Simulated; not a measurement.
# CH₆NOSc: a spread of methods and bases

Aim: run CH₆NOSc under a spread of inputs, and see what each costs and gives.

Method: the settings change from run to run; program: unnamed code, Gaussian basis.

### 1 The relaxed structure

The geometry comes from an earlier relaxation with PBE0-D4 in a triple-zeta def2 set; it is a stationary point, not always the lowest conformer.

SMILES `[CH3][Sc]([NH2])[OH]`, 10 atoms, charge 0, spin multiplicity 1.

Atoms are counted from 1 here; the program's logs count them from 0.

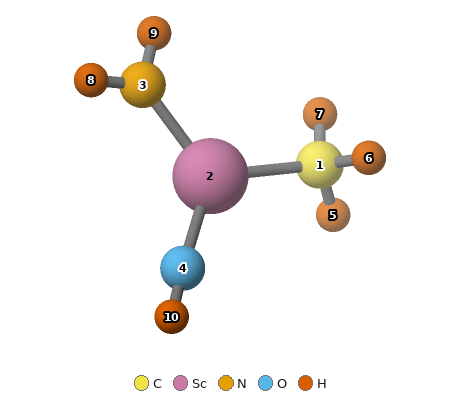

The structure; carbon yellow, scandium pink, nitrogen amber, oxygen blue, hydrogen orange; atoms are numbered from 1 in the order of the file.

Coordinates:

```
C    -1.5610    0.7673   -0.3917
Sc    0.4772   -0.0387   -0.1322
N     0.7806   -1.3278    1.3439
O     1.8776    0.4798   -1.2517
H    -1.8733    0.8263   -1.4421
H    -1.6491    1.7870    0.0090
H    -2.3128    0.1622    0.1328
H     1.6462   -1.7827    1.6040
H     0.0659   -1.6528    1.9848
H     2.5486    0.7796   -1.8568
```

### 2 revPBE/cc-pVTZ-DK

Options: charge +1, multiplicity 2, D3(BJ) with three-body dispersion, high accuracy.

File in.yaml:

```yaml
crystal:
  periodic: [false, false, false]
  atoms:
    - {symbol: C, position_ang: [-1.561043, 0.767268, -0.391719]}
    - {symbol: Sc, position_ang: [0.477159, -0.038721, -0.132229]}
    - {symbol: N, position_ang: [0.780608, -1.327846, 1.343863]}
    - {symbol: O, position_ang: [1.877643, 0.479824, -1.251749]}
    - {symbol: H, position_ang: [-1.873316, 0.826256, -1.442073]}
    - {symbol: H, position_ang: [-1.649060, 1.786950, 0.008997]}
    - {symbol: H, position_ang: [-2.312764, 0.162193, 0.132848]}
    - {symbol: H, position_ang: [1.646230, -1.782704, 1.604036]}
    - {symbol: H, position_ang: [0.065897, -1.652781, 1.984832]}
    - {symbol: H, position_ang: [2.548647, 0.779570, -1.856805]}
basis:
  gaussian: {orbitals: cc-pVTZ-DK}
total_charge: 1
magnetization: {spin_polarized: true, initial_magnetization: 1}
hamiltonian: {xc: {name: revPBE}, dispersion: d3bjatm}
accuracy: high
```

On the command line:

```
$ dft run in.yaml --threads 4 --pin off --events-out ev --progress --plain --max-ram 10444MiB
```

The program printed:

```text
Functional definition: revPBE
  name "revPBE"
  cite "Zhang & Yang, Phys. Rev. Lett. 80, 890 (1998) doi:10.1103/PhysRevLett.80.890"
  cite "Perdew, Burke & Ernzerhof, Phys. Rev. Lett. 77, 3865 (1996) doi:10.1103/PhysRevLett.77.3865"
  parameter kappa = 1.245
  parameter beta = 0.06672455060314922
  exchange = pbe_x(kappa = kappa, mu = beta*pi^2/3)
  correlation = pbe_c(beta = beta)
4341 factors; integrals over basis functions are off by at most 1.5e-8 eV
mean field evaluation 1: about -25427.9482 eV, gradient 1.0e2 eV
mean field evaluation 2: about -24914.3270 eV, gradient 3.4e2 eV
mean field evaluation 4: about -25452.6541 eV, gradient 5.0e1 eV
mean field evaluation 8: about -25460.8827 eV, gradient 2.1e1 eV
mean field evaluation 16: about -25464.2484 eV, gradient 2.4e-2 eV
mean field evaluation 32: about -25464.2410 eV, gradient 6.0e-1 eV
mean field -25464.24842223 eV, -935.7938692295 hartree, gradient 2.5e-8 eV, S^2 0.756172; 3 other end points of the search recorded, 0 dependent functions left out
reference -25464.24843111 eV, -935.7938695557 hartree; 24, 23 occupied and 218, 219 virtual orbitals, 4341 factors
Total energy: -25464.62539594 eV, -935.8077227577 hartree
Relativity: scalar
```

Wall time 30 s (4 threads of Arm Neoverse V1, shared host); peak memory 1.7 GiB.

⟨S²⟩ 0.756.

### 3 wB97X-V/def2-TZVPD

This run has charge -1, multiplicity 2, restricted open-shell orbitals, a grid of angular degree 47.

in.yaml, as its differences from that of step 2:

```diff
@@ -14,6 +14,6 @@
 basis:
-  gaussian: {orbitals: cc-pVTZ-DK}
-total_charge: 1
-magnetization: {spin_polarized: true, initial_magnetization: 1}
-hamiltonian: {xc: {name: revPBE}, dispersion: d3bjatm}
-accuracy: high
+  gaussian: {orbitals: def2-TZVPD, final_grid: {core_spheres: 20, valence_spheres: 16, degree: 47}}
+total_charge: -1
+magnetization: {spin_polarized: false, initial_magnetization: 1}
+hamiltonian: {xc: {name: wB97X-V}}
+output: {forces: true}
```

Launched as before.

The program printed, shortened:

```text
Functional definition: wB97X-V
  name "wB97X-V"
  cite "Mardirossian & Head-Gordon, Phys. Chem. Chem. Phys. 16, 9904 (2014) doi:10.1039/C3CP54374A"
  cite "Becke, J. Chem. Phys. 107, 8554 (1997) doi:10.1063/1.475007"
  cite "Vydrov & Van Voorhis, J. Chem. Phys. 133, 244103 (2010) doi:10.1063/1.3521275"
[...]
      + integral(e_c_pw_opposite_spin*poly(b97_u_opposite, cos0, cos1)) + vv10(b, c)
1391 factors; their error is unknown
461 factors; integrals over basis functions are off by at most 1.1e-5 eV
[...]
mean field -25371.73573892 eV, -932.3940908253 hartree, gradient 4.9e-5 eV, S^2 0.750000; 6 other end points of the search recorded, 0 dependent functions left out
[...]
reference -25371.73574163 eV, -932.3940909246 hartree; 25, 24 occupied and 191, 192 virtual orbitals, 1391 factors
Total energy: -25371.73574163 eV, -932.3940909246 hartree
Atom 0 at    -1.561043     0.767268    -0.391719 Å, force    -0.578515     0.266785    -0.063851 eV/Å
Atom 1 at     0.477159    -0.038721    -0.132229 Å, force    -0.540321     0.169486    -0.091099 eV/Å
Atom 2 at     0.780608    -1.327846     1.343863 Å, force     0.180401    -0.765824     0.906832 eV/Å
Atom 3 at     1.877643     0.479824    -1.251749 Å, force     1.118458     0.438981    -0.897275 eV/Å
Atom 4 at    -1.873316     0.826256    -1.442073 Å, force    -0.062691    -0.034982    -0.161244 eV/Å
Atom 5 at    -1.649060     1.786950     0.008997 Å, force    -0.001133     0.161926     0.091703 eV/Å
Atom 6 at    -2.312764     0.162193     0.132848 Å, force    -0.133469    -0.088224     0.052630 eV/Å
Atom 7 at     1.646230    -1.782704     1.604036 Å, force     0.053658    -0.070051     0.068020 eV/Å
Atom 8 at     0.065897    -1.652781     1.984832 Å, force    -0.023244    -0.061298     0.073803 eV/Å
Atom 9 at     2.548647     0.779570    -1.856805 Å, force    -0.013144    -0.016799     0.020481 eV/Å
Dipole moment:     0.248213    -0.021364     0.009098 e Å
```

Wall time 27 s (4 threads of Arm Neoverse V1, shared host); peak memory 1.1 GiB.

Largest force 1.500 eV/Å.

### 4 HSE06/def2-mTZVP

This run has D3(BJ) with three-body dispersion.

in.yaml, as its differences from that of step 3:

```diff
@@ -14,6 +14,3 @@
 basis:
-  gaussian: {orbitals: def2-TZVPD, final_grid: {core_spheres: 20, valence_spheres: 16, degree: 47}}
-total_charge: -1
-magnetization: {spin_polarized: false, initial_magnetization: 1}
-hamiltonian: {xc: {name: wB97X-V}}
-output: {forces: true}
+  gaussian: {orbitals: def2-mTZVP}
+hamiltonian: {xc: {name: HSE06}, dispersion: d3bjatm}
```

Same command.

The program printed, shortened:

```text
Functional definition: HSE06
  name "HSE06"
  cite "Heyd, Scuseria & Ernzerhof, J. Chem. Phys. 118, 8207 (2003) doi:10.1063/1.1564060"
  cite "Krukau, Vydrov, Izmaylov & Scuseria, J. Chem. Phys. 125, 224106 (2006) doi:10.1063/1.2404663"
  cite "Heyd & Scuseria, J. Chem. Phys. 120, 7274 (2004) doi:10.1063/1.1668634"
  cite "Ernzerhof & Perdew, J. Chem. Phys. 109, 3313 (1998) doi:10.1063/1.476928"
  cite "Perdew, Burke & Ernzerhof, Phys. Rev. Lett. 77, 3865 (1996) doi:10.1103/PhysRevLett.77.3865"
  parent pbe
[...]
  # The whole range is PBE's own exchange, as in plane waves. The composition of these papers is wPBEh.
[...]
1245 factors; their error is unknown
131 factors; integrals over basis functions are off by at most 3.4e-7 eV
[...]
mean field -25364.66080152 eV, -932.1340916711 hartree, gradient 3.1e-5 eV, S^2 0.000000; 0 other end points of the search recorded, 0 dependent functions left out
reference -25364.66084853 eV, -932.1340933987 hartree; 24, 24 occupied and 89, 89 virtual orbitals, 1245 factors
Total energy: -25364.77543783 eV, -932.1383044780 hartree
```

Run time: 1.4 s. Hardware: 4 threads of Arm Neoverse V1, shared host.

### 5 PBE0/STO-3G

Set apart from the defaults: charge +1, multiplicity 2, coordinates scaled by 1.25, D3(BJ) with three-body dispersion.

File in.yaml:

```yaml
crystal:
  periodic: [false, false, false]
  atoms:
    - {symbol: C, position_ang: [-1.951304, 0.959085, -0.489648]}
    - {symbol: Sc, position_ang: [0.596449, -0.048402, -0.165287]}
    - {symbol: N, position_ang: [0.975760, -1.659808, 1.679829]}
    - {symbol: O, position_ang: [2.347054, 0.599781, -1.564687]}
    - {symbol: H, position_ang: [-2.341645, 1.032820, -1.802591]}
    - {symbol: H, position_ang: [-2.061325, 2.233688, 0.011246]}
    - {symbol: H, position_ang: [-2.890955, 0.202741, 0.166059]}
    - {symbol: H, position_ang: [2.057787, -2.228380, 2.005045]}
    - {symbol: H, position_ang: [0.082371, -2.065976, 2.481039]}
    - {symbol: H, position_ang: [3.185809, 0.974463, -2.321006]}
basis:
  gaussian: {orbitals: STO-3G}
total_charge: 1
magnetization: {spin_polarized: true, initial_magnetization: 1}
hamiltonian: {xc: {name: PBE0}, dispersion: d3bjatm}
```

The command is unchanged.

The program printed, shortened:

```text
Functional definition: PBE0
  name "PBE0"
  cite "Adamo & Barone, J. Chem. Phys. 110, 6158 (1999) doi:10.1063/1.478522"
  cite "Perdew, Burke & Ernzerhof, Phys. Rev. Lett. 77, 3865 (1996) doi:10.1103/PhysRevLett.77.3865"
  parent pbe
[...]
515 factors; integrals over basis functions are off by at most 1.1e-4 eV
[...]
mean field -25078.78531817 eV, -921.6283614315 hartree, gradient 1.4e-5 eV, S^2 0.760256; 6 other end points of the search recorded, 0 dependent functions left out
reference -25078.78535070 eV, -921.6283626268 hartree; 24, 23 occupied and 15, 16 virtual orbitals, 515 factors
Total energy: -25078.91452403 eV, -921.6331096593 hartree
```

It took 1.6 s on 4 threads of Arm Neoverse V1, shared host.

⟨S²⟩ 0.760.

### 6 wB97/def2-mTZVPP

This run has charge -1, multiplicity 2, relativity set to none.

File in.yaml:

```yaml
crystal:
  periodic: [false, false, false]
  atoms:
    - {symbol: C, position_ang: [-1.561043, 0.767268, -0.391719]}
    - {symbol: Sc, position_ang: [0.477159, -0.038721, -0.132229]}
    - {symbol: N, position_ang: [0.780608, -1.327846, 1.343863]}
    - {symbol: O, position_ang: [1.877643, 0.479824, -1.251749]}
    - {symbol: H, position_ang: [-1.873316, 0.826256, -1.442073]}
    - {symbol: H, position_ang: [-1.649060, 1.786950, 0.008997]}
    - {symbol: H, position_ang: [-2.312764, 0.162193, 0.132848]}
    - {symbol: H, position_ang: [1.646230, -1.782704, 1.604036]}
    - {symbol: H, position_ang: [0.065897, -1.652781, 1.984832]}
    - {symbol: H, position_ang: [2.548647, 0.779570, -1.856805]}
basis:
  gaussian: {orbitals: def2-mTZVPP}
total_charge: -1
magnetization: {spin_polarized: true, initial_magnetization: 1}
hamiltonian: {xc: {name: wB97}, pseudopotentials: {relativity: none}}
output: {forces: true}
```

The command is unchanged.

The program printed, shortened:

```text
Functional definition: wB97
  name "wB97"
  cite "Chai & Head-Gordon, J. Chem. Phys. 128, 084106 (2008) doi:10.1063/1.2834918"
  cite "Becke, J. Chem. Phys. 107, 8554 (1997) doi:10.1063/1.475007"
[...]
  # The coefficients of nought are those of the uniform gas.
[...]
      + integral(e_c_pw_opposite_spin*poly(b97_u_opposite, 1, cos1, cos2, cos3, cos4))
1259 factors; their error is unknown
437 factors; integrals over basis functions are off by at most 2.2e-5 eV
[...]
mean field -25375.01118655 eV, -932.5144613054 hartree, gradient 5.7e-5 eV, S^2 0.751586; 2 other end points of the search recorded, 0 dependent functions left out
[...]
reference -25375.01119422 eV, -932.5144615874 hartree; 25, 24 occupied and 105, 106 virtual orbitals, 1259 factors
Total energy: -25375.01119422 eV, -932.5144615874 hartree
Atom 0 at    -1.561043     0.767268    -0.391719 Å, force    -0.752534     0.325873    -0.082023 eV/Å
Atom 1 at     0.477159    -0.038721    -0.132229 Å, force    -0.699129     0.192042    -0.005899 eV/Å
Atom 2 at     0.780608    -1.327846     1.343863 Å, force     0.230928    -0.959710     1.101508 eV/Å
Atom 3 at     1.877643     0.479824    -1.251749 Å, force     1.441673     0.527731    -1.141911 eV/Å
Atom 4 at    -1.873316     0.826256    -1.442073 Å, force    -0.059456    -0.029280    -0.111803 eV/Å
Atom 5 at    -1.649060     1.786950     0.008997 Å, force    -0.003393     0.106594     0.065145 eV/Å
Atom 6 at    -2.312764     0.162193     0.132848 Å, force    -0.109586    -0.054424     0.027886 eV/Å
Atom 7 at     1.646230    -1.782704     1.604036 Å, force    -0.035186    -0.041143     0.066186 eV/Å
Atom 8 at     0.065897    -1.652781     1.984832 Å, force     0.052440    -0.039174     0.024092 eV/Å
Atom 9 at     2.548647     0.779570    -1.856805 Å, force    -0.065757    -0.028510     0.056820 eV/Å
Dipole moment:     0.283240    -0.067127     0.002641 e Å
```

Wall time 12 s (4 threads of Arm Neoverse V1, shared host); peak memory 0.45 GiB.

Largest force 1.913 eV/Å, ⟨S²⟩ 0.752.

(Part 1 of 2 ends here.)
